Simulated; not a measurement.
# CoSi: structure types compared

2 trial structures of CoSi are relaxed, then compared.

The COD entry's cell or inner coordinates are ideal or old and differ from later refinements, so a difference from it is no clean test against experiment.

Method: DFT PBE, scalar-relativistic, plane waves, PAW.

### 1 Starting point

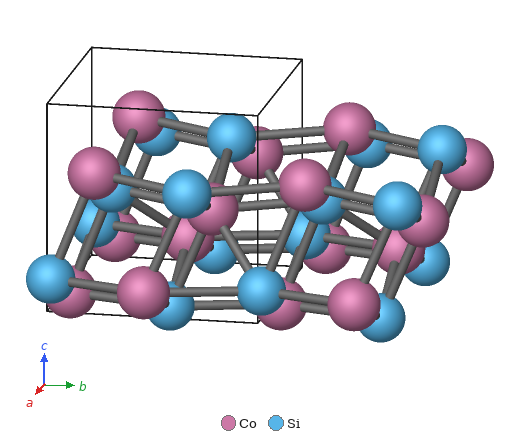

Start, viewed slightly off an axis; cobalt pink, silicon blue. 2×2×1 cells are drawn.

Coordinates:

```cif
data_structure
_symmetry_space_group_name_H-M 'P 1'
_symmetry_Int_Tables_number 1
_cell_length_a 4.4380
_cell_length_b 4.4380
_cell_length_c 4.4380
_cell_angle_alpha 90.000
_cell_angle_beta 90.000
_cell_angle_gamma 90.000
_cell_volume 87.41
loop_
_atom_site_label
_atom_site_type_symbol
_atom_site_fract_x
_atom_site_fract_y
_atom_site_fract_z
_atom_site_occupancy
Co1 Co 0.14000 0.14000 0.14000 1
Co2 Co 0.36000 0.86000 0.64000 1
Co3 Co 0.64000 0.36000 0.86000 1
Co4 Co 0.86000 0.64000 0.36000 1
Si1 Si 0.84300 0.84300 0.84300 1
Si2 Si 0.65700 0.15700 0.34300 1
Si3 Si 0.34300 0.65700 0.15700 1
Si4 Si 0.15700 0.34300 0.65700 1
```

This is candidate A: structure reported for this formula (P2_13, No. 198).

### 2 Probe: one point at the start (candidate A)

The input, input.yaml:

```yaml
crystal:
  lattice:
    - [4.438, 0.0, 0.0]
    - [0.0, 4.438, 0.0]
    - [0.0, 0.0, 4.438]
  atoms:
    - { symbol: Co, position: [0.14, 0.14, 0.14], spin: 3.0 }
    - { symbol: Co, position: [0.36, 0.86, 0.64], spin: 3.0 }
    - { symbol: Co, position: [0.64, 0.36, 0.86], spin: 3.0 }
    - { symbol: Co, position: [0.86, 0.64, 0.36], spin: 3.0 }
    - { symbol: Si, position: [0.843, 0.843, 0.843] }
    - { symbol: Si, position: [0.657, 0.157, 0.343] }
    - { symbol: Si, position: [0.343, 0.657, 0.157] }
    - { symbol: Si, position: [0.157, 0.343, 0.657] }
basis:
  ecutwfc: 420
kpoints:
  mp_grid: { grid: [4, 4, 4] }
hamiltonian:
  xc: pbe
scf:
  occupations: { method: gaussian, width: 0.1 }
  lower_state_search: "off"
output:
  forces: true
  stress: true
  eigenvalues: true
  populations: true
magnetization:
  spin_polarized: true
```

Run with:

```bash
$ dft run input.yaml --threads 1 --pin off --max-ram 2560MiB --backend cpu --events-out ev --progress --plain --runs-dir out
```

The program printed:

```text
Warning: RAYON_NUM_THREADS=1 ignored (pool sized by the plan → 1); use --threads N
Engine: dft, x86_64-unknown-linux-gnu
Pseudopotentials: kind: paw
Pseudopotential: Co, paw, valence charge 17, recommended cutoff 420 eV (normal), Co.paw
Pseudopotential: Si, paw, valence charge 4, recommended cutoff 420 eV (normal), Si.paw
Functional definition: PBE
  parameter kappa = 0.804
  parameter beta = 0.06672455060314922
  exchange = pbe_x(kappa = kappa, mu = beta*pi^2/3)
  correlation = pbe_c(beta = beta)
Crystal: 8 atoms, lattice volume = 87.410 Å³
Basis set: ecut = 420 eV, 1743 PW (Γ), exchange–correlation on 60×60×60 points (8 copies of the dense FFT grid, shifted against one another)
Bands: 58, of which v1, the nominal top of the filled ones, is band 42 counted from 1 (41 counted from 0)
Symmetry: 12 space group operations
Space group: P213 (ITA 198), of the structure as read, at distance tolerance 4.4e-5 Å
Magnetic group: BNS 198.9 (UNI 1511), of the structure as read, at distance tolerance 4.4e-5 Å
k-points: 11 of 64 (time reversal used)
Non-local potential: Co, projectors of the file, l = 0: 3, l = 1: 2, l = 2: 3, l = 3: 1
Non-local potential: Si, projectors of the file, l = 0: 2, l = 1: 2, l = 2: 2
PAW form: soft (Blöchl's): semilocal exchange-correlation on the pseudo side does not see the compensation charge
PAW one-centre angular grid: Co, 590 points (default); XC on 64 Gauss nodes
PAW one-centre angular grid: Si, 110 points (default); XC on 64 Gauss nodes
Initial density: superposition of atomic densities (chi_scale 0.1, normalization cell)
Starting moments: Σ|m| = 12 μB on 4 of 8 sites
Initial wavefunctions: pseudopotential atomic-orbital guess
Functional: x = pbe(κ = 0.804, μ = 0.2195149727645171), c = pbe(β = 0.06672455060314922)
SCF iter   1: F=—  HF=-23049.393796 eV  |F-HF|=—  |Δ(HF+E_count)|=         —  Δρ=1.97e-1 (↑1.47e-1 ↓1.97e-1)  dr2=5.17e0  dr2_m=2.33e1  M=3.329 μB ∫|m|=5.203 μB  β_m=0.30  ethr=3.10e-3  ⟨swp⟩=7.7  Hψ=5145  notcnv=0  defer=4
preconditioner: auto → Kerker (q_TF=auto, 2.710 Å⁻¹)  [metal: Δε(μ)=0.100 eV  Ē_g=9.194 eV  σ=0.100 eV  W_gap=0.47  n_scr=26 (ndim 8)  ℏωp=28.6 eV  f_vac=0.000  D(μ)=3.83/eV (n_scr^D=26)]
spin=Collinear: Kerker preconditioning applied to the charge; magnetization (m = ρ↑ − ρ↓) channel mixes plain (no charge-response kernel on spin).
SCF iter   2: F=—  HF=-23048.953481 eV  |F-HF|=—  |Δ(HF+E_count)|=   4.40e-1  Δρ=1.72e-1 (↑1.72e-1 ↓1.53e-1)  dr2=1.32e0  dr2_m=2.09e1  M=3.688 μB ∫|m|=5.737 μB  β_m=0.30  ethr=3.10e-3  ⟨swp⟩=2.5  Hψ=1968  notcnv=0  defer=164
Mixer restart at iter 2: flushing history
spin-set hold released at iteration 2 (the charge has settled, or the pull on large starting moments outlasts its swing): the magnetisation degrees of freedom join the quasi-Newton model from the next iteration; the mixer history was flushed
SCF iter   3: F=—  HF=-23050.239204 eV  |F-HF|=—  |Δ(HF+E_count)|=    1.29e0  Δρ=1.34e-1 (↑1.29e-1 ↓1.34e-1)  dr2=1.13e0  dr2_m=1.37e1  M=3.194 μB ∫|m|=5.008 μB  β_m=0.56  ethr=1.57e-3  ⟨swp⟩=2.0  Hψ=1421  notcnv=0  defer=164
SCF iter   4: F=—  HF=-23053.760715 eV  |F-HF|=—  |Δ(HF+E_count)|=    3.52e0  Δρ=1.08e-1 (↑1.08e-1 ↓3.91e-2)  dr2=1.09e1  dr2_m=9.97e-1  M=1.486 μB ∫|m|=2.438 μB  β_m=0.46  ethr=1.35e-3  ⟨swp⟩=3.3  Hψ=2605  notcnv=0  defer=166
SCF iter   5: F=—  HF=-23052.444579 eV  |F-HF|=—  |Δ(HF+E_count)|=    1.32e0  Δρ=2.12e-2 (↑2.12e-2 ↓2.07e-2)  dr2=2.62e-2  dr2_m=3.26e-1  M=0.466 μB ∫|m|=1.217 μB  β_m=0.73  ethr=1.35e-3  ⟨swp⟩=2.9  Hψ=2525  notcnv=0  defer=168
SCF iter   6: F=—  HF=-23052.638394 eV  |F-HF|=—  |Δ(HF+E_count)|=   1.94e-1  Δρ=9.47e-3 (↑9.47e-3 ↓5.77e-3)  dr2=6.18e-2  dr2_m=3.17e-2  M=0.098 μB ∫|m|=0.388 μB  β_m=0.86  ethr=3.12e-5  ⟨swp⟩=2.2  Hψ=2347  notcnv=0  defer=166
SCF iter   7: F=—  HF=-23052.682037 eV  |F-HF|=—  |Δ(HF+E_count)|=   4.36e-2  Δρ=3.08e-3 (↑1.32e-3 ↓3.08e-3)  dr2=1.30e-2  dr2_m=9.65e-4  M=-0.007 μB ∫|m|=0.022 μB  β_m=0.83  ethr=3.12e-5  ⟨swp⟩=2.0  Hψ=1965  notcnv=0  defer=166
SCF iter   8: F=—  HF=-23052.680976 eV  |F-HF|=—  |Δ(HF+E_count)|=   1.06e-3  Δρ=1.50e-3 (↑1.29e-3 ↓1.50e-3)  dr2=4.11e-3  dr2_m=1.79e-5  M=0.003 μB ∫|m|=0.009 μB  β_m=0.91  ethr=1.54e-5  ⟨swp⟩=2.0  Hψ=1508  notcnv=0  defer=166
SCF iter   9: F=—  HF=-23052.680621 eV  |F-HF|=—  |Δ(HF+E_count)|=   3.55e-4  Δρ=5.54e-4 (↑2.25e-4 ↓5.54e-4)  dr2=2.73e-4  dr2_m=2.84e-5  M=0.004 μB ∫|m|=0.008 μB  β_m=0.80  ethr=4.89e-6  ⟨swp⟩=1.1  Hψ=1148  notcnv=0  defer=166
SCF iter  10: F=—  HF=-23052.680580 eV  |F-HF|=—  |Δ(HF+E_count)|=   4.14e-5  Δρ=1.83e-4 (↑1.83e-4 ↓4.02e-5)  dr2=2.62e-5  dr2_m=6.46e-6  M=0.002 μB ∫|m|=0.004 μB  β_m=0.90  ethr=3.25e-7  ⟨swp⟩=2.0  Hψ=1507  notcnv=0  defer=166
SCF iter  11: F=—  HF=-23052.680640 eV  |F-HF|=—  |Δ(HF+E_count)|=   6.03e-5  Δρ=3.55e-5 (↑2.74e-5 ↓3.55e-5)  dr2=2.68e-6  dr2_m=4.59e-8  M=0.000 μB ∫|m|=0.000 μB  β_m=0.94  ethr=3.12e-8  ⟨swp⟩=1.6  Hψ=1289  notcnv=0  defer=166
SCF iter  12: F=—  HF=-23052.680640 eV  |F-HF|=—  |Δ(HF+E_count)|=   2.77e-7  Δρ=1.00e-5 (↑1.00e-5 ↓5.81e-6)  dr2=1.67e-7  dr2_m=4.51e-9  M=0.000 μB ∫|m|=0.000 μB  β_m=0.97  ethr=3.19e-9  ⟨swp⟩=1.2  Hψ=1187  notcnv=0  defer=166
SCF iter  13: F=-23052.680640 eV  HF=-23052.680640 eV  |F-HF|=2.62e-10  |Δ(HF+E_count)|=   9.07e-9  Δρ=5.36e-7 (↑4.30e-7 ↓5.36e-7)  dr2=6.76e-10  dr2_m=4.92e-11  M=-0.000 μB ∫|m|=0.000 μB  ethr=1.19e-10  ⟨swp⟩=9.4  Hψ=4928  notcnv=0
WARN: the starting moments were not kept: the SCF closed with an absolute magnetisation of 1.2e-5 μB, where they sum to 12 μB in size (4 sites). That is at most 0.1 of that sum. Measured as dr2_m measures the in/out step, that magnetisation stands 5.3e-11 eV from none, at or under the dr2_threshold of 1.0e-7 eV: it is no larger than a step whose dr2_m would equal this threshold. The system may hold no moment; this SCF shows only that its start led to no more than that. To try another start: raise the starting moments (crystal.atoms[].spin, magnetization.per_species, magnetization.initial_magnetization, or on a non-collinear deck that types none of these the spinor_matrix: blocks that start its atoms; where the total moment is fixed, keep their sum and leave initial_magnetization as it is; typed ones take the place of any that the run laid by itself, positive ones on a crystal's lanthanoids without a Hubbard term where scf.initial_density.shell_occupations: [] is typed) or, if the notice of its spin-set hold's release reads "site moments contracting" or "site moments show no strong build", lengthen the hold (scf.mixing.spin_hold: { on: { confirm: 4 } }). Each may lead to a state that holds a moment. A second SCF, from the converged charge density, with the starting moments and any scf.initial_density.shell_occupations laid on it anew, would have followed, and was not run: the deck does not ask for one (magnetization.retry_lost_moments is false, the default). To let it run, set magnetization.retry_lost_moments: true and run the deck again, where that key's refused combinations let it; where memory then withholds it, that run's warning says so.
SCF 1 converged in 13 iterations: F = -23052.680640 eV  dr2 = 6.76e-10
SCF converged after 13 iterations
Magnetization: -0.0000 μB (42.0000 up, 42.0000 down)
Absolute magnetization: 0.0000 μB (∫|ρ↑−ρ↓|, with the PAW one-centre terms)
Spin contamination: 0.0000 ħ² per cell (⟨S²⟩ above its minimum at these occupations)
Per-site moments (μB) at R_I (Å): [(-2.085112600003485e-6, 0.941734167307408), (-2.085112599872349e-6, 0.941734167307408), (-2.0851125997603267e-6, 0.941734167307408), (-2.0851125994808464e-6, 0.941734167307408), (1.3185008581072533e-7, 0.941734167307408), (1.3185008564924265e-7, 0.941734167307408), (1.3185008584840326e-7, 0.941734167307408), (1.3185008568188029e-7, 0.941734167307408)]
Free energy (F): -23052.680640 eV
Harris-Foulkes:  -23052.680640 eV  (|F-HF|=2.62e-10)
Internal energy: -23052.672104 eV  (E = F + TS)
E sigma→0 (E₀):  -23052.676372 eV
Entropy (-TS):   -0.008536 eV (-1.067 meV/atom)
Fermi energy:    16.632436 eV
--- Per-component energies (eV) ---
  E_band       = -952.993160
  E_kinetic    = 2009.857227
  E_local      = -14253.066540  (includes V_loc(G=0)·N_el)
  E_nonlocal   = 1921.764789
  E_hartree    = 6186.071401
  E_xc         = -869.368179
  E_vxc        = -1025.148303  (∫ρ·V_xc dr)
  E_paw        = -8118.778385  (= ΣΔE_a)
  E_vpaw       = -1978.545104  (= ΣTr[D̂ρ^β])
  E_aug_tail   = 0.000384  (compensation charges beyond the density's cutoff)
  E_ewald      = -9929.152802
  E_smearing   = -0.008536  (= −TS)
  E_closure    = -0.000000  (closes the sum)
  Σ components = -23052.680640   (vs F -23052.680640, Δ=0.00e0)
--- Forces (eV/Å), atoms counted from 1 ---
  atom   1  Co     0.15257243     0.15257243     0.15257243
  atom   2  Co    -0.15257243    -0.15257243     0.15257243
  atom   3  Co     0.15257243    -0.15257243    -0.15257243
  atom   4  Co    -0.15257243     0.15257243    -0.15257243
  atom   5  Si    -0.02007240    -0.02007240    -0.02007240
  atom   6  Si     0.02007240     0.02007240    -0.02007240
  atom   7  Si    -0.02007240     0.02007240     0.02007240
  atom   8  Si     0.02007240    -0.02007240     0.02007240
  max |Σ_I F_I| component: 6.25e-17 eV/Å
--- Stress (GPa, compression-positive) ---
       -0.278388      -0.000000       0.000000
       -0.000000      -0.278388      -0.000000
        0.000000      -0.000000      -0.278388
  P = ⅓ Tr σ = -0.2784 GPa (-2.784 kbar)
--- Band table (eV; the first three rows and the last of 22) ---
  k-point 0 ↑: bands = ["-78.2147", "-78.2030", "-78.2030", "-78.2030", "-41.5945", "-41.5945", "-41.5945", "-41.5529", "-41.5269", "-41.5269", "-41.5269", "-41.4898", "-41.4898", "-41.4745", "-41.4745", "-41.4745", "2.9256", "8.4201", "8.4201", "8.4201", "11.1159", "11.1159", "11.1159", "12.8447", "12.8447", "12.8447", "13.3979", "13.5075", "13.5075", "13.8340", "13.8340", "13.8340", "14.2657", "14.2657", "14.2657", "15.7100", "15.7100", "15.7100", "15.8455", "15.8455", "16.6105", "16.6105", "16.6105", "19.0816", "19.0816", "19.0816", "19.5409", "19.5409", "20.1460", "20.1460", "20.1460", "21.5345", "22.6486", "22.6486", "22.6486", "24.8395", "24.8395", "24.8395"]
  k-point 1 ↑: bands = ["-78.2133", "-78.2061", "-78.2026", "-78.2017", "-41.6005", "-41.5966", "-41.5829", "-41.5574", "-41.5367", "-41.5317", "-41.5109", "-41.4887", "-41.4848", "-41.4787", "-41.4778", "-41.4738", "3.3872", "6.6427", "8.7080", "9.4448", "10.4659", "11.3453", "11.6494", "12.1350", "12.3699", "13.0188", "13.6005", "13.6199", "13.7971", "13.8494", "13.8984", "13.9546", "14.1695", "14.2902", "14.6161", "15.3086", "15.5405", "15.7407", "15.8533", "15.9660", "16.2893", "16.4441", "17.3467", "18.2477", "18.2724", "18.5331", "18.9953", "20.1353", "20.6219", "20.6356", "21.2072", "22.0041", "22.4534", "23.0701", "23.2591", "23.5275", "24.3178", "25.5078"]
  k-point 2 ↑: bands = ["-78.2100", "-78.2100", "-78.2018", "-78.2018", "-41.6002", "-41.6002", "-41.5690", "-41.5690", "-41.5376", "-41.5376", "-41.4944", "-41.4944", "-41.4818", "-41.4818", "-41.4774", "-41.4774", "4.7108", "4.7108", "9.4388", "9.4388", "10.8489", "10.8489", "11.5453", "11.5453", "12.9649", "12.9649", "13.4742", "13.4742", "13.7736", "13.7736", "13.8957", "13.8957", "14.4045", "14.4045", "14.8965", "14.8965", "15.5748", "15.5748", "15.9469", "15.9469", "16.1504", "16.1504", "17.6111", "17.6111", "18.0793", "18.0793", "20.8991", "20.8991", "20.9829", "20.9829", "21.5003", "21.5003", "22.1999", "22.1999", "22.8878", "22.8878", "25.6398", "25.6398"]
  k-point 10 ↓: bands = ["-78.2059", "-78.2059", "-78.2059", "-78.2059", "-41.5878", "-41.5878", "-41.5878", "-41.5878", "-41.5190", "-41.5190", "-41.5190", "-41.5190", "-41.4737", "-41.4737", "-41.4737", "-41.4737", "7.1548", "7.1548", "7.1548", "7.1548", "9.6519", "9.6519", "9.6519", "9.6519", "13.5891", "13.5891", "13.5891", "13.5891", "13.7518", "13.7518", "13.7518", "13.7518", "15.2709", "15.2709", "15.2709", "15.2709", "15.3954", "15.3954", "15.3954", "15.3954", "16.4099", "16.4099", "16.4099", "16.4099", "21.9256", "21.9256", "21.9256", "21.9256", "22.3003", "22.3003", "22.3003", "22.3003", "24.3352", "24.3352", "24.3352", "24.3352", "25.9428", "25.9428"]
--- Löwdin populations: 8 sites ---
  site symbol       q [e]    m [muB]
     0     Co     16.6321    -0.0000
     1     Co     16.6321    -0.0000
     2     Co     16.6321    -0.0000
     3     Co     16.6321    -0.0000
     4     Si      4.0980     0.0000
     5     Si      4.0980     0.0000
     6     Si      4.0980     0.0000
     7     Si      4.0980     0.0000
  spilling = 0.012855 (of n_electrons = 84.000000)
```

It took 16 s on 1 thread of Intel Xeon Platinum 8259CL at 2.50GHz (Skylake/Cascade Lake), shared host; peak memory 0.43 GiB.

Site by site:

| atom | Löwdin electrons |
| --- | --- |
| Co1 | 16.63 |
| Co2 | 16.63 |
| Co3 | 16.63 |
| Co4 | 16.63 |
| Si5 | 4.10 |
| Si6 | 4.10 |
| Si7 | 4.10 |
| Si8 | 4.10 |

The Löwdin counts miss 1.08 of the 84 electrons, which the atomic orbitals do not span, so they are no charges.

Read-out: pressure -0.3 GPa, largest force 0.26 eV/Å, gap on this mesh none (metal). By this gap the next run takes a mesh of 8×8×8.

(Part 1 of 3 ends here.)
